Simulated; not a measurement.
# CaTi₂O₄: crystal structure

CaTi₂O₄ (space group Cmcm, No. 63); a = 3.025 Å, b = 9.698 Å and c = 10.015 Å. The picture shows the structure after relaxing cell and atoms with PBEsol.

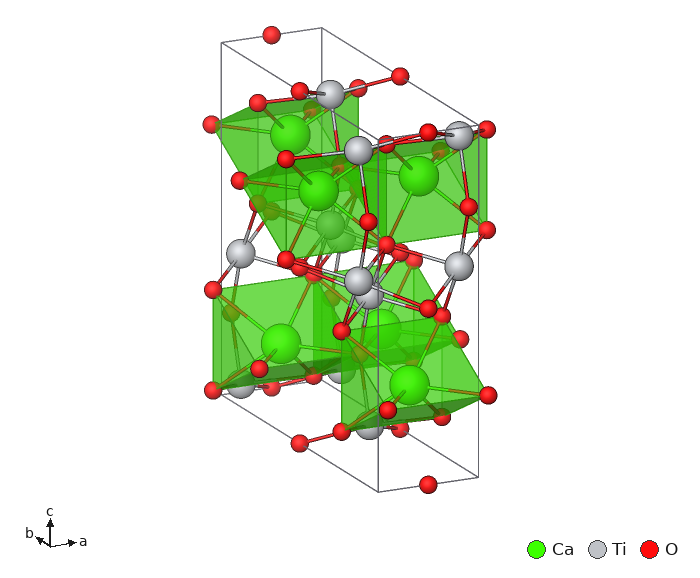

The Ca atoms sit inside the shaded polyhedra. The frame is the conventional cell. Atoms beyond the cell are drawn where they complete the neighbours of those inside.

Each Ca has six O neighbours, 2.32–2.35 Å away, at the corners of a trigonal prism. Around each Ti lie six O, at the corners of a distorted octahedron, 1.95–2.10 Å away. The CaO₆ trigonal prisms share faces with one another. The TiO₆ octahedra share edges and corners with one another. The bonds link all atoms into one three-dimensional net.

With 4 formula units in a cell of 293.8 Å³ the density is 4.52 g/cm³.

Cost of the run (cell relaxation, PBEsol, CaTi2O4, 14 atoms, k-mesh 14×14×4, cutoff 420 eV): 2.3 min of wall time on 8 threads of Arm Neoverse V2, shared host.
